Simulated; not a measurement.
Cu16O3: geometry relaxation (part 3 of 4)

The same run, continued: Cu16O3 (slab, 19 atoms in the cell); DFT PBE+D3(BJ), scalar-relativistic, plane waves, PAW, no spin polarisation; cutoff 420 eV, 4×4×1 k-mesh, Gaussian smearing of 0.1 eV. The structure derives from an entry of the Crystallography Open Database. The input holds or restrains some coordinates. It belongs to a series of runs on one base structure; here: 1 O3 a cell, tilted, over a bridge Cu-Cu site.

Geometry of the input (Å; fractional positions):
```
5.0394  0.0000  0.0000
0.0000  5.0394  0.0000
0.0000  0.0000  25.0594
Cu 0.2500  0.2500  0.3192
Cu 0.2500  0.7500  0.3192
Cu 0.7500  0.2500  0.3192
Cu 0.7500  0.7500  0.3192
Cu 0.5000  0.5000  0.3903
Cu 0.5000  0.0000  0.3903
Cu 0.0000  0.5000  0.3903
Cu 0.0000  0.0000  0.3903
Cu 0.7500  0.7500  0.4629
Cu 0.7500  0.2500  0.4629
Cu 0.2500  0.7500  0.4629
Cu 0.2500  0.2500  0.4629
Cu 0.0000  0.0000  0.5335
Cu 0.0000  0.5000  0.5335
Cu 0.5000  0.0000  0.5335
Cu 0.5000  0.5000  0.5335
O  -0.2685  0.1446  0.6873
O  -0.0684  0.2897  0.6655
O  0.0000  0.2500  0.6189
```

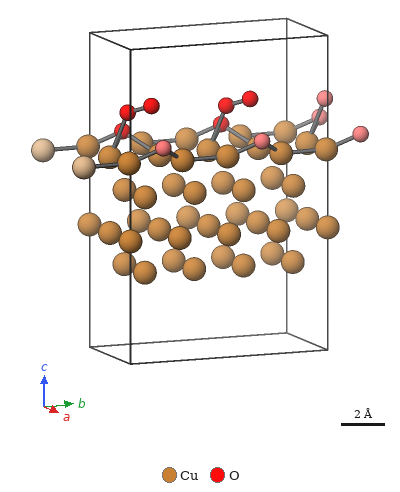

**Figure 1.** The geometry at step 10 of the log (ball-and-stick view of the 1 × 2 repeat of the cell, with the vacuum cut short, seen slightly off an axis; neighbours outside the cell are drawn fainter).

### Output, continued
```
  k-point 1: bands = ["-111.2472", "-111.2426", "-111.2409", "-111.2404", "-111.2364", "-111.1746", "-111.0520", "-111.0418", "-110.9938", "-110.9883", "-110.9879", "-110.9824", "-110.8162", "-110.8029", "-110.7984", "-110.7949", "-68.6709", "-68.6630", "-68.6536", "-68.6467", "-68.6330", "-68.6233", "-68.6162", "-68.6027", "-68.6013", "-68.5982", "-68.5959", "-68.5945", "-68.5943", "-68.5860", "-68.5824", "-68.5585", "-68.5400", "-68.5185", "-68.4830", "-68.4687", "-68.4617", "-68.4254", "-68.4237", "-68.4141",
      "-68.4111", "-68.4093", "-68.4087", "-68.3952", "-68.3929", "-68.3722", "-68.3601", "-68.3402", "-68.3058", "-68.2952", "-68.2844", "-68.2770", "-68.2384", "-68.2304", "-68.2288", "-68.2168", "-68.1820", "-68.1714", "-68.1702", "-68.1657", "-68.1636", "-68.1493", "-68.1451", "-68.1421", "-21.4219", "-17.2713", "-13.7838", "-7.1938", "-6.2131", "-5.4227", "-5.3360", "-4.9135", "-4.4795", "-4.3815", "-3.8054", "-3.5338", "-3.4905", "-3.3927", "-3.3476", "-3.2790",
      "-3.1628", "-3.1437", "-2.8953", "-2.8464", "-2.8385", "-2.8210", "-2.8191", "-2.6641", "-2.5103", "-2.4622", "-2.4021", "-2.3698", "-2.1964", "-2.1909", "-2.1659", "-1.9965", "-1.9706", "-1.9275", "-1.8627", "-1.8191", "-1.7502", "-1.6955", "-1.6659", "-1.5920", "-1.5913", "-1.5620", "-1.5215", "-1.4988", "-1.4975", "-1.4393", "-1.4345", "-1.3947", "-1.3587", "-1.3406", "-1.3239", "-1.2318", "-1.2095", "-1.1894", "-1.1020", "-1.0024",
      "-0.9870", "-0.8948", "-0.8549", "-0.8163", "-0.7720", "-0.7622", "-0.6947", "-0.6910", "-0.6775", "-0.6081", "-0.5823", "-0.5688", "-0.5396", "-0.4881", "-0.4533", "-0.4319", "-0.4098", "-0.3948", "-0.3469", "-0.3142", "-0.3026", "-0.2635", "-0.2439", "-0.2416", "-0.2257", "-0.1661", "-0.1655", "-0.1344", "-0.0923", "-0.0838", "-0.0833", "-0.0430", "0.0040", "0.0721", "0.1558", "0.1885", "0.5997", "0.8577", "1.0756", "1.1861",
      "1.5453", "1.6060", "2.0012", "2.0227", "2.6785", "3.4002", "3.4848", "3.5787", "4.4533", "5.1837", "5.1933", "5.3023", "5.9170", "6.0685", "6.2799", "6.6230", "6.8782", "7.2631", "7.7109", "7.9785", "8.0531", "8.2690", "8.5173", "8.8629", "9.0131", "9.1927", "9.4295", "9.7099", "10.0987", "10.4292", "10.4312", "10.7025", "10.8517", "10.8902"]
  k-point 2: bands = ["-111.2457", "-111.2441", "-111.2409", "-111.2385", "-111.2383", "-111.1746", "-111.0521", "-111.0418", "-110.9930", "-110.9891", "-110.9870", "-110.9832", "-110.8159", "-110.8030", "-110.7973", "-110.7962", "-68.6666", "-68.6657", "-68.6404", "-68.6345", "-68.6283", "-68.6224", "-68.6186", "-68.6125", "-68.6101", "-68.5998", "-68.5981", "-68.5969", "-68.5907", "-68.5900", "-68.5848", "-68.5582", "-68.5361", "-68.5184", "-68.4828", "-68.4661", "-68.4645", "-68.4284", "-68.4199", "-68.4173",
      "-68.4127", "-68.4086", "-68.4071", "-68.3934", "-68.3883", "-68.3670", "-68.3661", "-68.3465", "-68.3036", "-68.2929", "-68.2890", "-68.2816", "-68.2380", "-68.2292", "-68.2132", "-68.2004", "-68.1951", "-68.1908", "-68.1710", "-68.1655", "-68.1640", "-68.1493", "-68.1441", "-68.1432", "-21.4182", "-17.2664", "-13.8206", "-6.2355", "-6.2137", "-5.8330", "-5.3292", "-5.2474", "-4.5903", "-4.1772", "-4.0376", "-3.4626", "-3.3594", "-3.1179", "-3.0273", "-3.0020",
      "-2.9758", "-2.9557", "-2.8816", "-2.8718", "-2.8564", "-2.8496", "-2.6410", "-2.6386", "-2.5613", "-2.5425", "-2.4804", "-2.3261", "-2.3148", "-2.2286", "-2.1033", "-1.9881", "-1.9722", "-1.9678", "-1.9538", "-1.8912", "-1.8468", "-1.6594", "-1.6460", "-1.6451", "-1.6201", "-1.5502", "-1.5449", "-1.4594", "-1.4588", "-1.4582", "-1.4535", "-1.4525", "-1.3728", "-1.3631", "-1.3402", "-1.3152", "-1.2396", "-1.2158", "-1.1208", "-1.1192",
      "-1.0375", "-1.0125", "-0.9720", "-0.9610", "-0.9062", "-0.8994", "-0.8846", "-0.7968", "-0.7876", "-0.7569", "-0.7319", "-0.7008", "-0.6787", "-0.5897", "-0.5863", "-0.5612", "-0.5538", "-0.4936", "-0.4687", "-0.4590", "-0.3614", "-0.3481", "-0.3359", "-0.2576", "-0.2536", "-0.1900", "-0.1782", "-0.1418", "-0.1359", "-0.0825", "-0.0779", "-0.0756", "-0.0538", "-0.0187", "0.0099", "0.4406", "0.6112", "1.0254", "1.0306", "1.0522",
      "1.8144", "2.2108", "2.4012", "2.4269", "2.4810", "3.2838", "3.4331", "3.7209", "4.0947", "4.8426", "5.0590", "5.1808", "6.2312", "6.4779", "6.5191", "7.2326", "7.2624", "7.7670", "7.8526", "8.0530", "8.2449", "8.3315", "8.7499", "8.8601", "9.1095", "9.1776", "9.3693", "9.3794", "9.6596", "9.9052", "10.0098", "10.3234", "10.3587", "10.6335"]
  k-point 9: bands = ["-111.2441", "-111.2413", "-111.2413", "-111.2412", "-111.2395", "-111.1747", "-111.0512", "-111.0427", "-110.9910", "-110.9890", "-110.9872", "-110.9852", "-110.8155", "-110.8006", "-110.7996", "-110.7966", "-68.6387", "-68.6375", "-68.6371", "-68.6348", "-68.6343", "-68.6322", "-68.6205", "-68.6176", "-68.6108", "-68.6056", "-68.6024", "-68.5998", "-68.5956", "-68.5938", "-68.5849", "-68.5565", "-68.5358", "-68.5332", "-68.4633", "-68.4463", "-68.4437", "-68.4374", "-68.4348", "-68.4273",
      "-68.4271", "-68.4127", "-68.4050", "-68.3940", "-68.3829", "-68.3760", "-68.3623", "-68.3549", "-68.3009", "-68.2969", "-68.2872", "-68.2841", "-68.2129", "-68.2122", "-68.1985", "-68.1970", "-68.1970", "-68.1970", "-68.1964", "-68.1911", "-68.1652", "-68.1477", "-68.1456", "-68.1435", "-21.4070", "-17.2942", "-13.8125", "-6.0500", "-5.1049", "-4.9751", "-4.8461", "-4.8428", "-4.5754", "-4.5526", "-4.5037", "-3.8987", "-3.7178", "-3.6368", "-3.3973", "-3.2792",
      "-2.7819", "-2.6241", "-2.5601", "-2.5577", "-2.5474", "-2.5325", "-2.5087", "-2.4333", "-2.2894", "-2.2803", "-2.2781", "-2.2636", "-2.1908", "-2.1498", "-2.1469", "-2.1357", "-2.1314", "-2.1033", "-2.0572", "-2.0492", "-1.9970", "-1.9792", "-1.9209", "-1.8528", "-1.7358", "-1.6937", "-1.6766", "-1.6558", "-1.5900", "-1.5615", "-1.5520", "-1.3631", "-1.2961", "-1.2412", "-1.2029", "-1.0851", "-1.0808", "-1.0581", "-1.0479", "-1.0471",
      "-1.0428", "-1.0291", "-1.0027", "-0.9589", "-0.9586", "-0.9439", "-0.9375", "-0.9199", "-0.8991", "-0.8888", "-0.8821", "-0.8584", "-0.8507", "-0.8426", "-0.8381", "-0.7634", "-0.7046", "-0.6976", "-0.6918", "-0.6707", "-0.6705", "-0.5820", "-0.5144", "-0.5031", "-0.5027", "-0.4685", "-0.4508", "-0.3562", "-0.3032", "-0.1708", "-0.1688", "-0.1639", "-0.1161", "-0.0797", "-0.0552", "0.1412", "0.4443", "0.5619", "0.7292", "1.1584",
      "1.1935", "1.2190", "1.7536", "2.4713", "2.6824", "2.9380", "3.5052", "4.5822", "5.0346", "5.7181", "6.0823", "6.3068", "7.1608", "8.3490", "8.4863", "8.5893", "8.6532", "8.6861", "8.7253", "8.7572", "8.8472", "9.1612", "9.3936", "9.7288", "10.0093", "10.1133", "10.1737", "10.3888", "10.5057", "10.5221", "10.5697", "10.5999", "10.6379", "10.7315"]
--- Relaxed structure (19 steps of the walk, 19 accepted, 0 SCFs on fresh bases) ---
  F+E_penalty+E_count = -107702.02026800 eV   max|allowed force component| = 2.932e-3 eV/Å
  atoms:
    - { symbol: Cu, position: [0.25, 0.25, 0.319242025] }
    - { symbol: Cu, position: [0.25, 0.75, 0.319242025] }
    - { symbol: Cu, position: [0.75, 0.25, 0.319242025] }
    - { symbol: Cu, position: [0.75, 0.75, 0.319242025] }
    - { symbol: Cu, position: [0.5, 0.5, 0.3903406478] }
    - { symbol: Cu, position: [0.5, 0.0, 0.3903406478] }
    - { symbol: Cu, position: [0.0, 0.5, 0.3903406478] }
    - { symbol: Cu, position: [0.0, 0.0, 0.3903406478] }
    - { symbol: Cu, position: [0.749998741132727, 0.7497694341488909, 0.46370850550491793] }
    - { symbol: Cu, position: [0.7499929358645059, 0.24983949519978732, 0.460916569526863] }
    - { symbol: Cu, position: [0.2500148726498215, 0.7497969832190133, 0.4638319049708414] }
    - { symbol: Cu, position: [0.2500085785105561, 0.24984725158938983, 0.4617266711607878] }
    - { symbol: Cu, position: [-0.006006011869058423, -0.011236353287735174, 0.5361696427841626] }
    - { symbol: Cu, position: [-0.006136880426726619, 0.5106104428956622, 0.5362173813449491] }
    - { symbol: Cu, position: [0.506012916495967, -0.011239618564743016, 0.5361802094058328] }
    - { symbol: Cu, position: [0.5061530528840484, 0.5105834020140652, 0.5362169721227865] }
    - { symbol: O, position: [-0.24995979855068606, 0.11141602906504526, 0.5964516206806959] }
    - { symbol: O, position: [-0.24997477258200207, 0.3872200010282416, 0.5964923753730333] }
    - { symbol: O, position: [0.25000103665687723, 0.2497424403054441, 0.5600758100565529] }
```

### Trajectory as extended XYZ (Å, eV, eV/Å), 5 of the 19 frames kept, from step=1 to step=19
```
19
Lattice="5.0394 0.0000 0.0000 0.0000 5.0394 0.0000 0.0000 0.0000 25.0594" Properties=species:S:1:pos:R:3:forces:R:3 step=1 energy=-107698.66520
Cu    1.2598    1.2598    8.0000   -0.0051  -0.0086   0.0577
Cu    1.2598    3.7795    8.0000   -0.0094   0.0092   0.0532
Cu    3.7795    1.2598    8.0000    0.0048  -0.0068   0.0579
Cu    3.7795    3.7795    8.0000    0.0095   0.0063   0.0530
Cu    2.5197    2.5197    9.7817    0.0047   0.0006  -0.0560
Cu    2.5197    0.0000    9.7817   -0.0101  -0.0016  -0.0746
Cu    0.0000    2.5197    9.7817   -0.0059   0.0006  -0.0725
Cu    0.0000    0.0000    9.7817    0.0110  -0.0008  -0.0687
Cu    3.7795    3.7795   11.6011    0.0301   0.0201  -0.0023
Cu    3.7795    1.2598   11.6011    0.0050  -0.0150  -0.0074
Cu    1.2598    3.7795   11.6011   -0.0341   0.0075   0.0846
Cu    1.2598    1.2598   11.6011   -0.0025  -0.0057  -0.0342
Cu    0.0000    0.0000   13.3685   -0.0612  -0.0810   0.3025
Cu    0.0000    2.5197   13.3685   -0.0464   0.0748   0.2840
Cu    2.5197    0.0000   13.3685   -0.0109  -0.0522   0.0148
Cu    2.5197    2.5197   13.3685    0.0246   0.0495  -0.0339
O    -1.3533    0.7288   17.2228    1.1345   0.5772  -1.2249
O    -0.3447    1.4597   16.6768   -1.8562   0.3362   4.2642
O     0.0000    1.2598   15.5085    0.8170  -0.9093  -3.5931
19
Lattice="5.0394 0.0000 0.0000 0.0000 5.0394 0.0000 0.0000 0.0000 25.0594" Properties=species:S:1:pos:R:3:forces:R:3 step=5 energy=-107699.90762
Cu    1.2598    1.2598    8.0000    0.0080  -0.0038   0.0495
Cu    1.2598    3.7795    8.0000    0.0050   0.0053   0.0739
Cu    3.7795    1.2598    8.0000   -0.0093  -0.0045   0.0529
Cu    3.7795    3.7795    8.0000   -0.0059   0.0030   0.0659
Cu    2.5197    2.5197    9.7817   -0.0080   0.0944   0.1622
Cu    2.5197    0.0000    9.7817   -0.0026  -0.0923   0.1305
Cu    0.0000    2.5197    9.7817   -0.0075  -0.0103   0.0911
Cu    0.0000    0.0000    9.7817   -0.0096   0.0137   0.0921
Cu    3.7970    3.7829   11.6462    0.0411   0.0036   0.0750
Cu    3.7846    1.2583   11.6392   -0.0163   0.0019  -0.0382
Cu    1.2291    3.7839   11.6610   -0.0431  -0.0032  -0.0104
Cu    1.2457    1.2570   11.6250    0.0256   0.0069  -0.0697
Cu   -0.0337   -0.0052   13.5489   -0.0584  -0.2628  -0.0841
Cu   -0.0107    2.5320   13.5290   -0.0671   0.4480  -0.2756
Cu    2.5064   -0.0091   13.4088   -0.0068  -0.0105  -0.0184
Cu    2.5160    2.5291   13.3813    0.0053   0.0151  -0.0463
O    -1.3087    0.6128   16.5339    0.0344   0.0895  -0.1993
O    -0.4977    1.5338   16.2646   -0.6936  -0.1227   0.8235
O     0.2750    1.2993   14.9593    0.8081  -0.1715  -0.8742
19
Lattice="5.0394 0.0000 0.0000 0.0000 5.0394 0.0000 0.0000 0.0000 25.0594" Properties=species:S:1:pos:R:3:forces:R:3 step=10 energy=-107700.66154
Cu    1.2598    1.2598    8.0000   -0.0100  -0.0202   0.0364
Cu    1.2598    3.7795    8.0000   -0.0023   0.0192   0.0219
Cu    3.7795    1.2598    8.0000    0.0084  -0.0174   0.0229
Cu    3.7795    3.7795    8.0000    0.0024   0.0224   0.0637
Cu    2.5197    2.5197    9.7817    0.0413   0.1360   0.1146
Cu    2.5197    0.0000    9.7817    0.0867  -0.0913   0.0639
Cu    0.0000    2.5197    9.7817   -0.0635   0.0519   0.0100
Cu    0.0000    0.0000    9.7817   -0.1074  -0.0107  -0.0112
Cu    3.8041    3.7977   11.6553   -0.3219  -0.0045  -0.0721
Cu    3.7834    1.2689   11.6069    0.0738   0.0122  -0.0055
Cu    1.2195    3.7988   11.6152    0.2804   0.0365  -0.1637
Cu    1.2553    1.2669   11.5564   -0.0670  -0.0152  -0.0528
Cu   -0.0452   -0.0600   13.5159   -0.3634   0.3266  -0.4882
Cu   -0.0176    2.6687   13.4905   -0.3782  -0.6325  -0.1122
Cu    2.5006    0.0019   13.4071   -0.0477   0.2562   0.4271
Cu    2.5079    2.5427   13.3355   -0.1952  -0.2208   0.3733
O    -1.5623    0.5053   15.6691    1.1238   0.7885   0.2265
O    -0.7028    1.3647   16.0690   -1.2400  -0.8016  -0.4199
O     0.9322    1.2952   14.3156    1.1795   0.1641  -0.0348
19
Lattice="5.0394 0.0000 0.0000 0.0000 5.0394 0.0000 0.0000 0.0000 25.0594" Properties=species:S:1:pos:R:3:forces:R:3 step=15 energy=-107701.67575
Cu    1.2598    1.2598    8.0000    0.0020   0.0042   0.0306
Cu    1.2598    3.7795    8.0000    0.0015  -0.0040   0.0102
Cu    3.7795    1.2598    8.0000   -0.0033  -0.0024   0.0087
Cu    3.7795    3.7795    8.0000   -0.0023   0.0028   0.0682
Cu    2.5197    2.5197    9.7817    0.0361   0.1094   0.0629
Cu    2.5197    0.0000    9.7817    0.0599  -0.0810   0.0385
Cu    0.0000    2.5197    9.7817   -0.0595   0.1035   0.0354
Cu    0.0000    0.0000    9.7817   -0.0849  -0.0738   0.0151
Cu    3.7695    3.7890   11.6549    0.0017  -0.0105  -0.0165
Cu    3.7850    1.2619   11.5930   -0.0232  -0.0087  -0.0925
Cu    1.2413    3.8002   11.6139   -0.0094   0.0125   0.0884
Cu    1.2525    1.2616   11.5536   -0.0144   0.0082   0.0828
Cu   -0.0496   -0.0452   13.4890    0.2832   0.0387  -0.0747
Cu   -0.0516    2.5739   13.4798   -0.0236  -0.2792   0.1437
Cu    2.5283   -0.0182   13.4785   -0.0786  -0.2344  -0.0468
Cu    2.5143    2.5511   13.3906    0.0936   0.1143   0.2008
O    -1.2443    0.3259   15.1207    0.0129  -1.0181  -0.2957
O    -1.1596    1.5918   15.3887   -0.0798   1.3429  -0.1501
O     1.2717    1.2977   14.1620   -0.1121  -0.0217  -0.1068
19
Lattice="5.0394 0.0000 0.0000 0.0000 5.0394 0.0000 0.0000 0.0000 25.0594" Properties=species:S:1:pos:R:3:forces:R:3 step=19 energy=-107702.02027
Cu    1.2598    1.2598    8.0000    0.0000   0.0000   0.0141
Cu    1.2598    3.7795    8.0000    0.0000  -0.0002   0.0001
Cu    3.7795    1.2598    8.0000    0.0000   0.0000  -0.0139
Cu    3.7795    3.7795    8.0000    0.0000  -0.0001   0.0546
Cu    2.5197    2.5197    9.7817   -0.0259   0.0875  -0.0121
Cu    2.5197    0.0000    9.7817   -0.0260  -0.0908  -0.0117
Cu    0.0000    2.5197    9.7817    0.0260   0.0874  -0.0119
Cu    0.0000    0.0000    9.7817    0.0261  -0.0907  -0.0115
Cu    3.7795    3.7784   11.6202    0.0002   0.0010  -0.0001
Cu    3.7795    1.2590   11.5503    0.0004   0.0001   0.0011
Cu    1.2599    3.7785   11.6233   -0.0003  -0.0002   0.0000
Cu    1.2599    1.2591   11.5706   -0.0004   0.0008   0.0001
Cu   -0.0303   -0.0566   13.4361   -0.0003   0.0005  -0.0012
Cu   -0.0309    2.5732   13.4373    0.0022   0.0001  -0.0029
Cu    2.5500   -0.0566   13.4363    0.0007  -0.0004  -0.0018
Cu    2.5507    2.5730   13.4373   -0.0020   0.0010  -0.0028
O    -1.2596    0.5615   14.9467   -0.0006   0.0024   0.0016
O    -1.2597    1.9513   14.9477   -0.0001   0.0018   0.0010
O     1.2598    1.2585   14.0351    0.0002  -0.0002  -0.0027
```

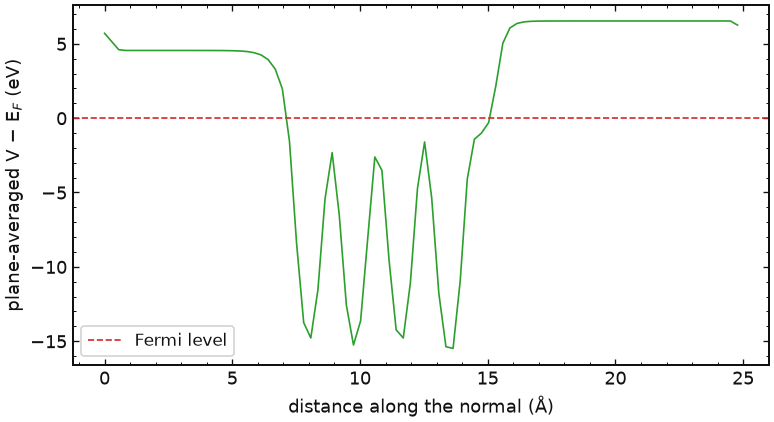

**Figure 2.** Plane average of the electrostatic potential energy of an electron across the cell, from the Fermi level. The vacuum level lies 6.53 eV above the Fermi level on the upper side and 4.55 eV on the lower.

The PBE+D3(BJ) relaxation behind this (19 atoms in its input) needed 4.6 min of wall time on 8 threads of Intel Xeon 6975P-C (Granite Rapids), with a peak memory of 4.2 GiB. Command: `dft run input.yaml --threads 8 --pin off --max-ram 20480MiB --backend cpu --events-out ev --progress --plain --runs-dir out`. The host was shared with other jobs. The program was a development build.
